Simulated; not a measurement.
# Br_N (0) in a 54-atom cell of GaN (F-43m)

Wanted: the geometry of Br_N at charge 0 in GaN (F-43m), and the states that it brings. We take a cell of 54 host atoms with 1 N taken out and 1 Br put in.

Method: plane-wave PAW DFT, r2SCAN; relaxation and single points of a defect supercell.

**1. The starting structure**

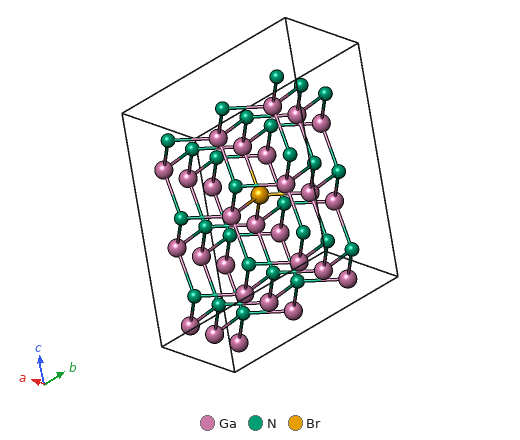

The cell as given, slightly off an axis (gallium pink, nitrogen teal, bromine orange).

The cell holds 54 atoms: 27 Ga, 26 N and 1 Br. Cell: a = 9.542 Å, b = 9.542 Å, c = 9.542 Å, α = 60.0°, β = 60.0°, γ = 60.0°. It derives from GaN (space group F-43m). Nearest the centre at fractional (0.417, 0.417, 0.417): Br28 at 0.00 Å, Ga29 at 1.95 Å, Ga45 at 1.95 Å, Ga33 at 1.95 Å, Ga27 at 1.95 Å, N46 at 3.18 Å, N34 at 3.18 Å, N16 at 3.18 Å.

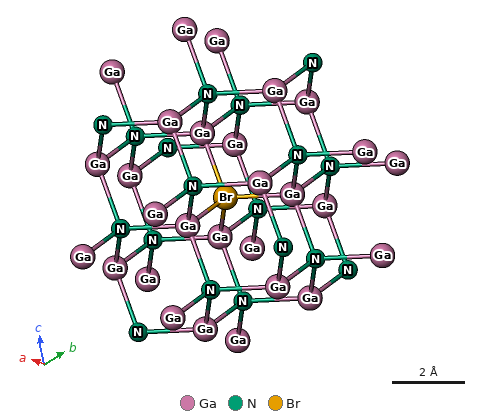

The atoms within 5 Å of the centre.

As a file:

```xyz
54
Lattice="0.0000 6.7473 6.7473 6.7473 0.0000 6.7473 6.7473 6.7473 0.0000" Properties=species:S:1:pos:R:3 pbc="T T T"
Ga    0.0000    0.0000    0.0000
N     1.1245    1.1245    1.1245
Ga    2.2491    2.2491    0.0000
N     3.3736    3.3736    1.1245
Ga    4.4982    4.4982    0.0000
N     5.6227    5.6227    1.1245
Ga    2.2491    0.0000    2.2491
N     3.3736    1.1245    3.3736
Ga    4.4982    2.2491    2.2491
N     5.6227    3.3736    3.3736
Ga    6.7473    4.4982    2.2491
N     7.8718    5.6227    3.3736
Ga    4.4982    0.0000    4.4982
N     5.6227    1.1245    5.6227
Ga    6.7473    2.2491    4.4982
N     7.8718    3.3736    5.6227
Ga    8.9964    4.4982    4.4982
N    10.1209    5.6227    5.6227
Ga    0.0000    2.2491    2.2491
N     1.1245    3.3736    3.3736
Ga    2.2491    4.4982    2.2491
N     3.3736    5.6227    3.3736
Ga    4.4982    6.7473    2.2491
N     5.6227    7.8718    3.3736
Ga    2.2491    2.2491    4.4982
N     3.3736    3.3736    5.6227
Ga    4.4982    4.4982    4.4982
Br    5.6227    5.6227    5.6227
Ga    6.7473    6.7473    4.4982
N     7.8718    7.8718    5.6227
Ga    4.4982    2.2491    6.7473
N     5.6227    3.3736    7.8718
Ga    6.7473    4.4982    6.7473
N     7.8718    5.6227    7.8718
Ga    8.9964    6.7473    6.7473
N    10.1209    7.8718    7.8718
Ga    0.0000    4.4982    4.4982
N     1.1245    5.6227    5.6227
Ga    2.2491    6.7473    4.4982
N     3.3736    7.8718    5.6227
Ga    4.4982    8.9964    4.4982
N     5.6227   10.1209    5.6227
Ga    2.2491    4.4982    6.7473
N     3.3736    5.6227    7.8718
Ga    4.4982    6.7473    6.7473
N     5.6227    7.8718    7.8718
Ga    6.7473    8.9964    6.7473
N     7.8718   10.1209    7.8718
Ga    4.4982    4.4982    8.9964
N     5.6227    5.6227   10.1209
Ga    6.7473    6.7473    8.9964
N     7.8718    7.8718   10.1209
Ga    8.9964    8.9964    8.9964
N    10.1209   10.1209   10.1209
```

Screening for the image-charge correction: ε∞ = 6.00, ε0 = 10.56, computed on the host (DFPT, PBEsol, on the r2SCAN cell), and a cell off the functional's own equilibrium shifts the ionic part.

The cell's shortest repeat is 9.5 Å.

The run is spin-polarised, with the moment locked to 2 μB.

**2. Relaxation, r2SCAN**

Each atom starts 0.05 Å or so off its site in a random direction: a symmetric start keeps its symmetry, and would miss off-centre moves and Jahn–Teller distortions. Forces are taken on a 2×2×2 shifted mesh. The moment is locked at 2 μB to get this spin state; other moments, where tried, are runs of their own.

Contents of q0_M2.relax/input.yaml:

```yaml
crystal:
  lattice:
    - [0.0, 6.74729083, 6.74729083]
    - [6.74729083, 0.0, 6.74729083]
    - [6.74729083, 6.74729083, 0.0]
  atoms:
    - { symbol: Ga, position: [0.0, 0.0, 0.0] }
    - { symbol: "N", position: [0.08333333, 0.08333333, 0.08333333] }
    - { symbol: Ga, position: [0.0, 0.0, 0.33333333] }
    - { symbol: "N", position: [0.08333333, 0.08333333, 0.41666667] }
    - { symbol: Ga, position: [0.0, 0.0, 0.66666667] }
    - { symbol: "N", position: [0.08333333, 0.08333333, 0.75] }
    - { symbol: Ga, position: [0.0, 0.33333333, 0.0] }
    - { symbol: "N", position: [0.08333333, 0.41666667, 0.08333333] }
    - { symbol: Ga, position: [0.0, 0.33333333, 0.33333333] }
    - { symbol: "N", position: [0.08333333, 0.41666667, 0.41666667] }
    - { symbol: Ga, position: [0.0, 0.33333333, 0.66666667] }
    - { symbol: "N", position: [0.08333333, 0.41666667, 0.75] }
    - { symbol: Ga, position: [0.0, 0.66666667, 0.0] }
    - { symbol: "N", position: [0.08333333, 0.75, 0.08333333] }
    - { symbol: Ga, position: [0.0, 0.66666667, 0.33333333] }
    - { symbol: "N", position: [0.08333333, 0.75, 0.41666667] }
    - { symbol: Ga, position: [0.0, 0.66666667, 0.66666667] }
    - { symbol: "N", position: [0.08333333, 0.75, 0.75] }
    - { symbol: Ga, position: [0.33333333, 0.0, 0.0] }
    - { symbol: "N", position: [0.41666667, 0.08333333, 0.08333333] }
    - { symbol: Ga, position: [0.33333333, 0.0, 0.33333333] }
    - { symbol: "N", position: [0.41666667, 0.08333333, 0.41666667] }
    - { symbol: Ga, position: [0.33333333, 0.0, 0.66666667] }
    - { symbol: "N", position: [0.41666667, 0.08333333, 0.75] }
    - { symbol: Ga, position: [0.33333333, 0.33333333, 0.0] }
    - { symbol: "N", position: [0.41666667, 0.41666667, 0.08333333] }
    - { symbol: Ga, position: [0.33333333, 0.33333333, 0.33333333] }
    - { symbol: Br, position: [0.41666667, 0.41666667, 0.41666667] }
    - { symbol: Ga, position: [0.33333333, 0.33333333, 0.66666667] }
    - { symbol: "N", position: [0.41666667, 0.41666667, 0.75] }
    - { symbol: Ga, position: [0.33333333, 0.66666667, 0.0] }
    - { symbol: "N", position: [0.41666667, 0.75, 0.08333333] }
    - { symbol: Ga, position: [0.33333333, 0.66666667, 0.33333333] }
    - { symbol: "N", position: [0.41666667, 0.75, 0.41666667] }
    - { symbol: Ga, position: [0.33333333, 0.66666667, 0.66666667] }
    - { symbol: "N", position: [0.41666667, 0.75, 0.75] }
    - { symbol: Ga, position: [0.66666667, 0.0, 0.0] }
    - { symbol: "N", position: [0.75, 0.08333333, 0.08333333] }
    - { symbol: Ga, position: [0.66666667, 0.0, 0.33333333] }
    - { symbol: "N", position: [0.75, 0.08333333, 0.41666667] }
    - { symbol: Ga, position: [0.66666667, 0.0, 0.66666667] }
    - { symbol: "N", position: [0.75, 0.08333333, 0.75] }
    - { symbol: Ga, position: [0.66666667, 0.33333333, 0.0] }
    - { symbol: "N", position: [0.75, 0.41666667, 0.08333333] }
    - { symbol: Ga, position: [0.66666667, 0.33333333, 0.33333333] }
    - { symbol: "N", position: [0.75, 0.41666667, 0.41666667] }
    - { symbol: Ga, position: [0.66666667, 0.33333333, 0.66666667] }
    - { symbol: "N", position: [0.75, 0.41666667, 0.75] }
    - { symbol: Ga, position: [0.66666667, 0.66666667, 0.0] }
    - { symbol: "N", position: [0.75, 0.75, 0.08333333] }
    - { symbol: Ga, position: [0.66666667, 0.66666667, 0.33333333] }
    - { symbol: "N", position: [0.75, 0.75, 0.41666667] }
    - { symbol: Ga, position: [0.66666667, 0.66666667, 0.66666667] }
    - { symbol: "N", position: [0.75, 0.75, 0.75] }
  host:
    repeats: [3, 3, 3]
    atoms:
      - { symbol: Ga, position: [0.0, 0.0, 0.0] }
      - { symbol: "N", position: [0.25, 0.25, 0.25] }
basis:
  ecutwfc: 500
  xc_grid: 2
hamiltonian:
  xc: r2scan
  pseudopotentials: { kind: paw, paw: { folder: soft_1 } }
kpoints:
  mp_grid: { grid: [2, 2, 2], shift: [0.5, 0.5, 0.5] }
magnetization:
  spin_polarized: true
  initial_magnetization: 2
  spin_locking: { lock_magnetization: hard }
scf:
  occupations: { method: fixed }
  max_iter: 60
output:
  forces: true
  charged_corrections:
    epsilon: 6.0
    static_epsilon: 10.56
    defect_position: [0.416667, 0.416667, 0.416667]
relax:
  f_tol: 0.02
  max_steps: 80
  random_displacement: { amplitude: 0.05, seed: 2619 }
checkpoint:
  write: "../q0_M2.relax.run"
  compress: false
  write_wavefunctions: true
  write_every: 100000
```

Launch:

```
> dft run input.yaml --threads 4 --pin off --max-ram 15073MiB --backend cpu --events-out ev --progress --plain --runs-dir out
```

Numbers of over 12 decimals in the logs are rounded to 6 here.

Output:

```text
[... repeated set-up lines and file paths are left out, and long positions are rounded to six places ...]
Warning: This run holds its total moment fixed (magnetization.spin_locking.lock_magnetization: hard) and mixes its density by anderson or broyden (scf.mixing.algorithm, typed or taken by auto). [...]
Engine: dft, aarch64-unknown-linux-gnu
Pseudopotentials: kind: paw
Pseudopotential: Ga, paw, valence charge 13, recommended cutoff 500 eV (meta_gga), soft_1/Ga.paw
Pseudopotential: N, paw, valence charge 5, recommended cutoff 500 eV (meta_gga), soft_1/N.paw
Pseudopotential: Br, paw, valence charge 7, recommended cutoff 500 eV (meta_gga), soft_1/Br.paw
Functional definition: r2SCAN
  parameter k0 = 0.174
  parameter k1 = 0.065
  parameter a1 = 4.9479
  exchange = r2scan_x(k0 = k0, k1 = k1, a1 = a1)
  correlation = r2scan_c
Crystal: 54 atoms, lattice volume = 614.353 Å³
Basis set: ecut = 500 eV, 15593 PW (Γ), exchange–correlation on 144×144×144 points (8 copies of the dense FFT grid, shifted against one another)
Bands: 299, of which v1, the nominal top of the filled ones, is band 244 counted from 1 (243 counted from 0)
Symmetry: 1 space group operations
k-points: 4 of 8 (time reversal used)
Non-local potential: Ga, projectors of the file, l = 0: 2, l = 1: 2, l = 2: 3, l = 3: 1
Non-local potential: N, projectors of the file, l = 0: 2, l = 1: 2, l = 2: 1
Non-local potential: Br, projectors of the file, l = 0: 2, l = 1: 2, l = 2: 2
PAW form: soft (Blöchl's): semilocal exchange-correlation on the pseudo side does not see the compensation charge
PAW frozen core: Ga, regenerated for the run's functional (the file was generated under x = pbe(κ = 0.804, μ = 0.219515), c = pbe(β = 0.066725))
PAW frozen core: N, regenerated for the run's functional (the file was generated under x = pbe(κ = 0.804, μ = 0.219515), c = pbe(β = 0.066725))
PAW frozen core: Br, regenerated for the run's functional (the file was generated under x = pbe(κ = 0.804, μ = 0.219515), c = pbe(β = 0.066725))
PAW one-centre angular grid: Ga, 590 points (default); XC on 160 Gauss nodes
PAW one-centre angular grid: N, 302 points (default); XC on 160 Gauss nodes
PAW one-centre angular grid: Br, 302 points (default); XC on 160 Gauss nodes
Initial density: superposition of atomic densities (chi_scale 0.1, normalization cell, long waves kept (reshape's long-wave potential 0.03 eV rms))
Starting moments: Σ|m| = 2 μB on 54 of 54 sites
Initial wavefunctions: pseudopotential atomic-orbital guess
Functional: x = r2scan, c = r2scan; τ floored in thin density (d = 2e-4 eV/Å³)
SCF iter   1: F=—  HF=-115167.271925 eV  |F-HF|=—  |Δ(HF+E_count)|=         —  Δρ=6.06e-2 (↑5.62e-2 ↓6.06e-2)  dr2=8.04e1  dr2_τ=2.00e0  dr2_m=1.03e-1  M=2.000 μB ∫|m|=2.072 μB  β_m=1.20  ethr=3.10e-3  ⟨swp⟩=4.0  Hψ=6376  notcnv=0  defer=415
preconditioner: auto → Resta (q_TF=auto, 2.626 Å⁻¹)  ε∞=4.4  [insulator: Δε(μ)=0.222 eV  Ē_g=17.978 eV  n_scr=168 (ndim 8)  ℏωp=33.1 eV  f_vac=0.000  ε∞_Penn≈4.4]
spin=Collinear: Resta preconditioning applied to the charge; magnetization (m = ρ↑ − ρ↓) channel mixes plain (no charge-response kernel on spin).
SCF iter   2: F=—  HF=-115154.164268 eV  |F-HF|=—  |Δ(HF+E_count)|=    1.31e1  Δρ=3.69e-2 (↑3.69e-2 ↓3.60e-2)  dr2=2.67e1  dr2_τ=1.18e-1  dr2_m=1.78e-2  M=2.000 μB ∫|m|=2.056 μB  β_m=1.20  ethr=3.10e-3  ⟨swp⟩=2.6  Hψ=3926  notcnv=0  defer=412  κ⁻¹=1.0e0(r=1)
SCF iter   3: F=—  HF=-115151.535110 eV  |F-HF|=—  |Δ(HF+E_count)|=    2.63e0  Δρ=1.80e-2 (↑1.64e-2 ↓1.80e-2)  dr2=4.07e0  dr2_τ=2.49e-2  dr2_m=1.36e-2  M=2.000 μB ∫|m|=2.045 μB  β_m=1.20  ethr=3.10e-3  ⟨swp⟩=3.0  Hψ=3307  notcnv=0  defer=418  κ⁻¹=7.4e-2(r=2)
SCF iter   4: F=—  HF=-115151.407673 eV  |F-HF|=—  |Δ(HF+E_count)|=   1.27e-1  Δρ=1.06e-2 (↑1.06e-2 ↓9.62e-3)  dr2=1.46e0  dr2_τ=1.32e-2  dr2_m=8.77e-3  M=2.000 μB ∫|m|=2.044 μB  β_m=1.20  ethr=8.34e-4  ⟨swp⟩=2.5  Hψ=2589  notcnv=0  defer=420  κ⁻¹=1.1e-2(r=3)
SCF iter   5: F=—  HF=-115151.310453 eV  |F-HF|=—  |Δ(HF+E_count)|=   9.72e-2  Δρ=3.68e-3 (↑3.13e-3 ↓3.68e-3)  dr2=2.74e-1  dr2_τ=1.47e-3  dr2_m=6.22e-3  M=2.000 μB ∫|m|=2.048 μB  β_m=1.20  ethr=3.00e-4  ⟨swp⟩=2.8  Hψ=4048  notcnv=0  defer=424  κ⁻¹=4.6e-3(r=4)
SCF iter   6: F=—  HF=-115151.340075 eV  |F-HF|=—  |Δ(HF+E_count)|=   2.96e-2  Δρ=1.75e-3 (↑1.57e-3 ↓1.75e-3)  dr2=4.18e-2  dr2_τ=2.60e-4  dr2_m=1.08e-3  M=2.000 μB ∫|m|=2.052 μB  β_m=1.20  ethr=5.61e-5  ⟨swp⟩=3.0  Hψ=3320  notcnv=0  defer=424  κ⁻¹=1.4e-3(r=5)
SCF iter   7: F=—  HF=-115151.358028 eV  |F-HF|=—  |Δ(HF+E_count)|=   1.80e-2  Δρ=1.25e-3 (↑1.25e-3 ↓1.23e-3)  dr2=1.81e-2  dr2_τ=1.11e-4  dr2_m=8.80e-5  M=2.000 μB ∫|m|=2.046 μB  β_m=1.20  ethr=8.57e-6  ⟨swp⟩=2.8  Hψ=3966  notcnv=0  defer=424  κ⁻¹=1.4e-4(r=6)
SCF iter   8: F=—  HF=-115151.368678 eV  |F-HF|=—  |Δ(HF+E_count)|=   1.06e-2  Δρ=5.86e-4 (↑5.86e-4 ↓5.44e-4)  dr2=4.19e-3  dr2_τ=2.21e-5  dr2_m=5.62e-5  M=2.000 μB ∫|m|=2.045 μB  β_m=1.20  ethr=3.71e-6  ⟨swp⟩=2.6  Hψ=4039  notcnv=0  defer=424  κ⁻¹=4.6e-5(r=7)
SCF iter   9: F=—  HF=-115151.369866 eV  |F-HF|=—  |Δ(HF+E_count)|=   1.19e-3  Δρ=2.30e-4 (↑2.30e-4 ↓1.95e-4)  dr2=9.64e-4  dr2_τ=5.75e-6  dr2_m=4.13e-5  M=2.000 μB ∫|m|=2.045 μB  β_m=1.20  ethr=8.59e-7  ⟨swp⟩=2.0  Hψ=4314  notcnv=0  defer=424  κ⁻¹=1.7e-5(r=8)
[...]
relax step  10: F+E_penalty+E_count = -115163.08543378 eV  Δ(F+E_penalty+E_count) = -6.330e-2 eV  max|allowed force component| = 1.694e-1 eV/Å  Δτ_max = 0.0492 Å  (12 SCF iters, accepted)
relax step  11: F+E_penalty+E_count = -115163.09583965 eV  Δ(F+E_penalty+E_count) = -1.041e-2 eV  max|allowed force component| = 1.116e-1 eV/Å  Δτ_max = 0.0428 Å  (8 SCF iters, dr2 threshold 6.04e-6 eV, accepted)
relax step  12: F+E_penalty+E_count = -115163.09265325 eV  Δ(F+E_penalty+E_count) = +3.186e-3 eV  max|allowed force component| = 1.854e-1 eV/Å  Δτ_max = 0.0191 Å  (8 SCF iters, dr2 threshold 2.62e-6 eV, rejected (line search))
relax step  13: F+E_penalty+E_count = -115163.09945802 eV  Δ(F+E_penalty+E_count) = -3.618e-3 eV  max|allowed force component| = 2.199e-2 eV/Å  Δτ_max = 0.0093 Å  (10 SCF iters, accepted)
[...]
relax step  14: F+E_penalty+E_count = -115163.09968607 eV  Δ(F+E_penalty+E_count) = -2.280e-4 eV  max|allowed force component| = 1.049e-2 eV/Å  Δτ_max = 0.0041 Å  (7 SCF iters, accepted)
NSCF: frozen V_eff on 4 k-points
the band table was solved once a step of the walk had ended and its energy, with any forces and stress, was formed, with the checks that follow a solve (9375 applications of the Hamiltonian). They found nothing against the state; [...]
iter 1 solved again at ethr=8.64e-12 eV; its pass at ethr=3.10e-3 eV (dr2=4.21e-8 eV) is discarded
SCF iter   1: F=—  HF=-115163.099686 eV  |F-HF|=—  |Δ(HF+E_count)|=         —  Δρ=1.40e-6 (↑1.40e-6 ↓1.27e-6)  dr2=4.21e-8  dr2_τ=2.16e-10  dr2_m=4.78e-10  M=2.000 μB ∫|m|=2.151 μB  β_m=1.20  ethr=8.64e-12  ⟨swp⟩=1.0  Hψ=6640  notcnv=0
SCF iter   2: F=-115163.099686 eV  HF=-115163.099686 eV  |F-HF|=7.22e-9  |Δ(HF+E_count)|=   6.85e-9  Δρ=9.42e-7 (↑9.02e-7 ↓9.42e-7)  dr2=2.13e-8  dr2_τ=8.44e-11  dr2_m=2.52e-11  M=2.000 μB ∫|m|=2.151 μB  ethr=8.62e-12  ⟨swp⟩=2.5  Hψ=4384  notcnv=0
SCF 15 converged in 2 iterations: F = -115163.099686 eV  dr2 = 2.13e-8
NSCF: frozen V_eff on 4 k-points
the band table was solved once a step of the walk had ended and its energy, with any forces and stress, was formed, with the checks that follow a solve (7079 applications of the Hamiltonian). They found nothing against the state; [...]
SCF converged after 2 iterations
Stability not checked: this state was not tested for a lower state beside it, because the mixer in use, unlike msr1, does not test its closes by its own steps (another_mixer; see scf.mixing.algorithm and scf.lower_state_search)
Magnetization: 2.0000 μB (245.0000 up, 243.0000 down)
Absolute magnetization: 2.1620 μB (∫|ρ↑−ρ↓|, with the PAW one-centre terms)
Spin contamination: 0.0070 ħ² per cell (⟨S²⟩ above its minimum at these occupations)
Per-site moments (μB) at R_I (Å): [(0.00177866, 0.797481), (0.041966, 0.795790), (0.00413894, 0.791704), [... 51 left out ...]
Free energy (F): -115163.099686 eV
Harris-Foulkes:  -115163.099686 eV  (|F-HF|=7.22e-9)
Internal energy: -115163.099686 eV  (E = F + TS)
E sigma→0 (E₀):  -115163.099686 eV
Fermi energy:    12.672862 (↑ 12.846867, ↓ 9.644312) eV
--- Per-component energies (eV) ---
  E_band       = -278.628715
  E_kinetic    = 6527.918486
  E_local      = -38566.881314  (includes V_loc(G=0)·N_el)
  E_nonlocal   = -1414.409286
  E_hartree    = 24491.138586
  E_xc         = -3265.689420
  E_vxc        = -3834.649733  (∫ρ·V_xc dr)
  E_paw        = -60020.344306  (= ΣΔE_a)
  E_vpaw       = -12180.721203  (= ΣTr[D̂ρ^β])
  E_aug_tail   = 0.000618  (compensation charges beyond the density's cutoff)
  E_vtau       = 207.836279  (kinetic-family band-sum trace: ∫τ·v_τ [+ j·A + Jᵃ·Aᵃ] dr)
  E_ewald      = -42896.273410
  E_core_change = -18.559642  (= ΣΔE_core)
  E_smearing   = -0.000000  (= −TS)
  E_closure    = 0.000000  (closes the sum)
  Σ components = -115163.099686   (vs F -115163.099686, Δ=0.00e0)
--- Forces (eV/Å), atoms counted from 1 ---
  atom   1  Ga    -0.00061339     0.00002388    -0.00021169
  atom   2  N      0.00232838     0.00158337    -0.00296870
  [... 9 atoms left out ...]
  atom  12  N     -0.00231122    -0.00013636     0.00339237
  [... 3 atoms left out ...]
  atom  16  N     -0.00081389     0.00543860    -0.00076298
  [... 10 atoms left out ...]
  atom  27  Ga     0.00125096     0.00014023     0.00182277
  atom  28  Br     0.01051714     0.00323646    -0.00489098
  atom  29  Ga     0.00111908    -0.00032010     0.00143589
  atom  30  N     -0.00262302    -0.00272656    -0.00113807
  [... 2 atoms left out ...]
  atom  33  Ga     0.00575433    -0.00152278     0.00078123
  atom  34  N     -0.00025920    -0.00061778    -0.00175149
  [... 10 atoms left out ...]
  atom  45  Ga    -0.00042395     0.00452006     0.00325927
  atom  46  N     -0.00089052    -0.00001332    -0.00042721
  [... 8 atoms left out ...]
  max |Σ_I F_I| component: 3.87e-3 eV/Å
--- Band table (eV; the first three rows and the last of 8) ---
  k-point 0 ↑: bands = ["-7.6661", "-6.9929", "-6.6553", "-6.5681", [... 291 left out ...] "19.4044", "19.8044", "19.8637", "20.0996"]
  k-point 1 ↑: bands = ["-7.6353", "-6.8952", "-6.7503", "-6.6252", [... 291 left out ...] "19.2374", "19.4717", "19.5422", "19.6098"]
  [... further k-points left out ...]
--- Relaxed structure (14 steps of the walk, 11 accepted, 0 SCFs on fresh bases) ---
  F+E_penalty+E_count = -115163.09968607 eV   max|allowed force component| = 1.049e-2 eV/Å
  atoms:
    - { symbol: Ga, position: [-0.000412, 0.000267, -0.001079] }
    - { symbol: N, position: [0.079958, 0.080631, 0.086278] }
    [... 9 atoms left out ...]
    - { symbol: N, position: [0.073934, 0.423147, 0.748460] }
    [... 3 atoms left out ...]
    - { symbol: N, position: [0.080283, 0.752999, 0.416234] }
    [... 10 atoms left out ...]
    - { symbol: Ga, position: [0.307145, 0.307819, 0.303630] }
    - { symbol: Br, position: [0.408301, 0.408874, 0.424072] }
    - { symbol: Ga, position: [0.307242, 0.307911, 0.746924] }
    - { symbol: N, position: [0.422025, 0.422698, 0.749285] }
    [... 2 atoms left out ...]
    - { symbol: Ga, position: [0.318866, 0.715040, 0.315921] }
    - { symbol: N, position: [0.417318, 0.754407, 0.415954] }
    [... 10 atoms left out ...]
    - { symbol: Ga, position: [0.714407, 0.319515, 0.315914] }
    - { symbol: N, position: [0.753741, 0.417977, 0.415959] }
    [... 8 atoms left out ...]
```

It took 35 min on 4 threads of Arm Neoverse V1, shared host; peak memory 6.1 GiB.

[end of part 1 of 2]

[Logs are printed without paths, hosts, clocks, repeated set-up lines and the standing remarks that a program may print on its own settings, such as how far it seeks lower states.]

[Hosts, paths, dates, database ids (printed as entryN), source tags and the programs' standing remarks are cut or masked in the printed files.]

[A defect's name tells the site on which it was built; relaxed atoms can leave that site.]

[For some hosts the program warned that the k-mesh of the response run may be too coarse for force constants and the static dielectric constant; such warnings are not shown here.]
